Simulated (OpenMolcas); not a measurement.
Run report: Ni⁴⁺, multiconfigurational calculation

System: Ni⁴⁺, among 4 point charges of −2.5 e at 2.16 Å, square (D4h), whose field is part of the energies.
Method: state-averaged SS-CASPT2, IPEA shift 0.25, imaginary shift 0.1 hartree, closed shells 3s 3p correlated, active space 6 electrons in the shell 3d, basis ANO-RCC-VDZP, DKH2 scalar Hamiltonian, spin-orbit coupling by RASSI with atomic mean-field integrals (OpenMolcas).

Summary:

| quantity | value |
| --- | --- |
| outcome | converged |
| energy of the lowest spin-free term | −1525.12066 hartree |
| energy of the lowest spin-orbit level | −1525.12259 hartree |
| CASPT2 correlation energy | −0.2959 hartree |
| largest spread among components of a term | 0.0 cm⁻¹ |
| lowest reference weight | 0.956 |
| hardware | 1 thread of Arm Neoverse V1, 24 GiB of memory available, shared host |
| wall time | 6.8 s |

Notes:

To bear in mind: point charges lack covalency, field too small at true ligand charges; small active space favours high spin, ground spin may be wrong.

Input file:
```
&GATEWAY
Coord
1

Ni 0.0 0.0 0.0
Basis=ANO-RCC-VDZP
Group=XYZ
NoMove
AngMom=0.0 0.0 0.0
AMFI
XField
2 Angstrom 0
2.160000 0.000000 0.000000 -2.500000
0.000000 2.160000 0.000000 -2.500000
&SEWARD
&RASSCF
FileOrb=start.orb
Symmetry=1
Spin=5
nActEl=6 0 0
Inactive=3 6
Ras2=5 0
CIRoot=5 5 1
SDav=5
CIMx=300
Iter=120 100
PrWF=0.3
OrbListing=Nothing
MaxOrb=0
>>> COPY $Project.JobIph JOB001
&RASSCF
FileOrb=start.orb
Symmetry=1
Spin=3
nActEl=6 0 0
Inactive=3 6
Ras2=5 0
CIRoot=45 45 1
SDav=45
CIMx=300
Iter=120 100
PrWF=0.3
OrbListing=Nothing
MaxOrb=0
>>> COPY $Project.JobIph JOB002
&RASSCF
FileOrb=start.orb
Symmetry=1
Spin=1
nActEl=6 0 0
Inactive=3 6
Ras2=5 0
CIRoot=50 50 1
SDav=50
CIMx=300
Iter=120 100
PrWF=0.3
OrbListing=Nothing
MaxOrb=0
>>> COPY $Project.JobIph JOB003
&RASSI
NrOfJobIphs=3 5 45 50
1 2 3 4 5
1 2 3 4 5 6 7 8 9 10 11 12 13 14 15 16 17 18 19 20 21 22 23 24 25 26 27
28 29 30 31 32 33 34 35 36 37 38 39 40 41 42 43 44 45
1 2 3 4 5 6 7 8 9 10 11 12 13 14 15 16 17 18 19 20 21 22 23 24 25 26 27
28 29 30 31 32 33 34 35 36 37 38 39 40 41 42 43 44 45 46 47 48 49 50
IphNames
JOB001
JOB002
JOB003
EJob
SpinOrbit
DIPRint=1.0
SOCoupling=1000.0
Subsets=2
Property=9
'ANGMOM' 1 'ANGMOM' 2 'ANGMOM' 3 'MLTPL  1' 1 'MLTPL  1' 2 'MLTPL  1' 3
'AMFI' 1 'AMFI' 2 'AMFI' 3
SOProperty=3
'ANGMOM' 1 'ANGMOM' 2 'ANGMOM' 3
>>> COPY JOB001 $Project.JobIph
&CASPT2
Multistate=5 1 2 3 4 5
NoMult
Frozen=2 3
IPEA=0.25
Imaginary=0.1
MaxIter=60
WThr=0.0 0.3 0.05
PrWF=0.5
NoMix
>>> COPY JOB002 $Project.JobIph
&CASPT2
Multistate=45 1 2 3 4 5 6 7 8 9 10 11 12 13 14 15 16 17 18 19 20 21 22
23 24 25 26 27 28 29 30 31 32 33 34 35 36 37 38 39 40 41 42 43 44 45
NoMult
Frozen=2 3
IPEA=0.25
Imaginary=0.1
MaxIter=60
WThr=0.0 0.3 0.05
PrWF=0.5
NoMix
>>> COPY JOB003 $Project.JobIph
&CASPT2
Multistate=50 1 2 3 4 5 6 7 8 9 10 11 12 13 14 15 16 17 18 19 20 21 22
23 24 25 26 27 28 29 30 31 32 33 34 35 36 37 38 39 40 41 42 43 44 45 46
47 48 49 50
NoMult
Frozen=2 3
IPEA=0.25
Imaginary=0.1
MaxIter=60
WThr=0.0 0.3 0.05
PrWF=0.5
NoMix
```

The file start.orb holds starting orbitals from an earlier step. A driver script formed the levels outside the program, from RASSI's spin-orbit matrix and the CASPT2 energies (for multi-state variants, the effective Hamiltonian), averaged over the components of each term or state. The log and the time are those of the CASPT2 step.

Launched with:
```bash
OMP_NUM_THREADS=1 MOLCAS_MEM=1689 MOLCAS_PROJECT=a pymolcas a.inp > a.log  # once for each step of the input, in one work folder
```

Output (extracts):
```
--- CASPT2 ---
Orbital specifications:
      -----------------------

      Symmetry species                           1   2
                                                ag  au
      Frozen orbitals                            2   3
      Inactive orbitals                          1   3
      Active orbitals                            5   0
      Secondary orbitals                         7  13
      Deleted orbitals                           0   0
      Number of basis functions                 15  19
Type of calculation                        SS-CASPT2
      Fock operator                              state-specific
      IPEA shift                                 0.25
      Real shift                                 0.00
      Imaginary shift                            0.10
      The input orbitals will be transformed to quasi-canonical
Reference energy:       -1524.8247754699
      E2 (Non-variational):      -0.2958283647
      Shift correction:          -0.0000524302
      E2 (Variational):          -0.2958807948
      Total energy:           -1525.1206562647
      Residual norm:              0.0000005045
      Reference weight:           0.96482
      Contributions to the CASPT2 correlation energy
      Active & Virtual Only:         -0.0852021227
      One Inactive Excited:          -0.1473274989
      Two Inactive Excited:          -0.0632987431
Reference energy:       -1524.8163230789
      E2 (Non-variational):      -0.2952955113
      Shift correction:          -0.0000520889
      E2 (Variational):          -0.2953476002
      Total energy:           -1525.1116706791
      Residual norm:              0.0000008238
      Reference weight:           0.96495
      Contributions to the CASPT2 correlation energy
      Active & Virtual Only:         -0.0848508645
      One Inactive Excited:          -0.1471192359
      Two Inactive Excited:          -0.0633254109
::    CASPT2 Root  1     Total energy:  -1525.12065626
::    CASPT2 Root  2     Total energy:  -1525.11167068
::    CASPT2 Root  3     Total energy:  -1525.11167068
::    CASPT2 Root  4     Total energy:  -1525.08205545
::    CASPT2 Root  5     Total energy:  -1525.07222487
--- CASPT2 ---
Orbital specifications:
      -----------------------

      Symmetry species                           1   2
                                                ag  au
      Frozen orbitals                            2   3
      Inactive orbitals                          1   3
      Active orbitals                            5   0
      Secondary orbitals                         7  13
      Deleted orbitals                           0   0
      Number of basis functions                 15  19
Type of calculation                        SS-CASPT2
      Fock operator                              state-specific
      IPEA shift                                 0.25
      Real shift                                 0.00
      Imaginary shift                            0.10
      The input orbitals will be transformed to quasi-canonical
Reference energy:       -1524.6848424232
      E2 (Non-variational):      -0.2989438114
      Shift correction:          -0.0000519349
      E2 (Variational):          -0.2989957463
      Total energy:           -1524.9838381696
      Residual norm:              0.0000002037
      Reference weight:           0.96470
      Contributions to the CASPT2 correlation energy
      Active & Virtual Only:         -0.0842577474
      One Inactive Excited:          -0.1554611889
      Two Inactive Excited:          -0.0592248752
Reference energy:       -1524.6838873596
      E2 (Non-variational):      -0.2995570463
      Shift correction:          -0.0000522647
      E2 (Variational):          -0.2996093110
      Total energy:           -1524.9834966706
      Residual norm:              0.0000002318
      Reference weight:           0.96449
      Contributions to the CASPT2 correlation energy
      Active & Virtual Only:         -0.0845037201
      One Inactive Excited:          -0.1563955084
      Two Inactive Excited:          -0.0586578178
::    CASPT2 Root  1     Total energy:  -1524.98383817
::    CASPT2 Root  2     Total energy:  -1524.98349667
::    CASPT2 Root  3     Total energy:  -1524.98349667
::    CASPT2 Root  4     Total energy:  -1524.98213924
::    CASPT2 Root  5     Total energy:  -1524.98202293
::    CASPT2 Root  6     Total energy:  -1524.98202293
::    CASPT2 Root  7     Total energy:  -1524.98119879
::    CASPT2 Root  8     Total energy:  -1524.97805706
::    CASPT2 Root  9     Total energy:  -1524.97411126
::    CASPT2 Root 10     Total energy:  -1524.97411126
::    CASPT2 Root 11     Total energy:  -1524.97472315
::    CASPT2 Root 12     Total energy:  -1524.97750716
::    CASPT2 Root 13     Total energy:  -1524.97750716
::    CASPT2 Root 14     Total energy:  -1524.97460289
::    CASPT2 Root 15     Total energy:  -1524.97513211
::    CASPT2 Root 16     Total energy:  -1524.97165391
::    CASPT2 Root 17     Total energy:  -1524.96677027
::    CASPT2 Root 18     Total energy:  -1524.96677027
::    CASPT2 Root 19     Total energy:  -1524.96255663
::    CASPT2 Root 20     Total energy:  -1524.96255663
::    CASPT2 Root 21     Total energy:  -1524.95972692
::    CASPT2 Root 22     Total energy:  -1524.95086538
::    CASPT2 Root 23     Total energy:  -1524.94190233
::    CASPT2 Root 24     Total energy:  -1524.94190233
::    CASPT2 Root 25     Total energy:  -1524.93893737
::    CASPT2 Root 26     Total energy:  -1524.93172425
::    CASPT2 Root 27     Total energy:  -1524.93172425
::    CASPT2 Root 28     Total energy:  -1524.93151242
::    CASPT2 Root 29     Total energy:  -1524.93034137
::    CASPT2 Root 30     Total energy:  -1524.92962196
--- CASPT2 ---
Orbital specifications:
      -----------------------

      Symmetry species                           1   2
                                                ag  au
      Frozen orbitals                            2   3
      Inactive orbitals                          1   3
      Active orbitals                            5   0
      Secondary orbitals                         7  13
      Deleted orbitals                           0   0
      Number of basis functions                 15  19
Type of calculation                        SS-CASPT2
      Fock operator                              state-specific
      IPEA shift                                 0.25
      Real shift                                 0.00
      Imaginary shift                            0.10
      The input orbitals will be transformed to quasi-canonical
Reference energy:       -1524.6269206251
      E2 (Non-variational):      -0.3000191326
      Shift correction:          -0.0000523739
      E2 (Variational):          -0.3000715066
      Total energy:           -1524.9269921317
      Residual norm:              0.0000001518
      Reference weight:           0.96441
      Contributions to the CASPT2 correlation energy
      Active & Virtual Only:         -0.0834826948
      One Inactive Excited:          -0.1623891610
      Two Inactive Excited:          -0.0541472769
Reference energy:       -1524.6268427925
      E2 (Non-variational):      -0.3000981559
      Shift correction:          -0.0000523889
      E2 (Variational):          -0.3001505448
      Total energy:           -1524.9269933373
      Residual norm:              0.0000001534
      Reference weight:           0.96439
      Contributions to the CASPT2 correlation energy
      Active & Virtual Only:         -0.0834693030
      One Inactive Excited:          -0.1626205501
      Two Inactive Excited:          -0.0540083029
::    CASPT2 Root  1     Total energy:  -1524.92699213
::    CASPT2 Root  2     Total energy:  -1524.92699334
::    CASPT2 Root  3     Total energy:  -1524.91970445
::    CASPT2 Root  4     Total energy:  -1524.91970445
::    CASPT2 Root  5     Total energy:  -1524.91539978
::    CASPT2 Root  6     Total energy:  -1524.90924452
::    CASPT2 Root  7     Total energy:  -1524.91758597
::    CASPT2 Root  8     Total energy:  -1524.91758597
::    CASPT2 Root  9     Total energy:  -1524.91377226
::    CASPT2 Root 10     Total energy:  -1524.91568105
::    CASPT2 Root 11     Total energy:  -1524.90867667
::    CASPT2 Root 12     Total energy:  -1524.90867667
::    CASPT2 Root 13     Total energy:  -1524.90963670
::    CASPT2 Root 14     Total energy:  -1524.90147217
::    CASPT2 Root 15     Total energy:  -1524.90095395
::    CASPT2 Root 16     Total energy:  -1524.90095395
::    CASPT2 Root 17     Total energy:  -1524.89287425
::    CASPT2 Root 18     Total energy:  -1524.89301459
::    CASPT2 Root 19     Total energy:  -1524.89301459
::    CASPT2 Root 20     Total energy:  -1524.89199728
::    CASPT2 Root 21     Total energy:  -1524.89751921
::    CASPT2 Root 22     Total energy:  -1524.89636212
::    CASPT2 Root 23     Total energy:  -1524.89044144
::    CASPT2 Root 24     Total energy:  -1524.89556212
::    CASPT2 Root 25     Total energy:  -1524.88584797
::    CASPT2 Root 26     Total energy:  -1524.86924420
::    CASPT2 Root 27     Total energy:  -1524.86924421
::    CASPT2 Root 28     Total energy:  -1524.85405239
::    CASPT2 Root 29     Total energy:  -1524.85405239
::    CASPT2 Root 30     Total energy:  -1524.84510198
```

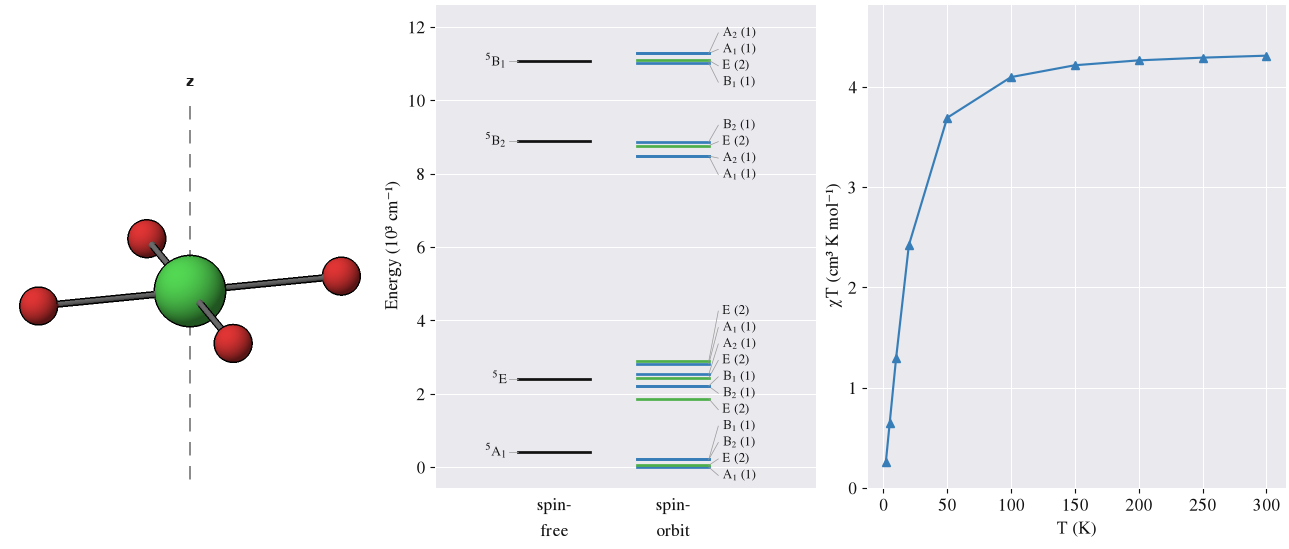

Ni⁴⁺ (3d⁶) among 4 point charges of −2.5 e at 2.16 Å, arranged as: square (D4h), with its levels and susceptibility. Labels give the representation in O, Td, D4 or D3 as the site allows (double group for half-integer spin) where it could be assigned and, in brackets, the degeneracy; spin-free states, where drawn, share the zero of the spin-orbit levels. Powder susceptibility by Van Vleck's formula. The ground level is A₁, non-degenerate, 100 % from states of spin multiplicity 5. The next level lies at 49 cm⁻¹ (E). The lowest spin-free state is ⁵A₁, from the free-ion D term; of the same spin there follow at 1,970 cm⁻¹ (⁵E), 8,470 cm⁻¹ (⁵B₂) and 10,600 cm⁻¹ (⁵B₁) above it. χT is 0.259 cm³ K mol⁻¹ at 2 K and 4.31 at 300 K, an effective moment of 5.87 μB.
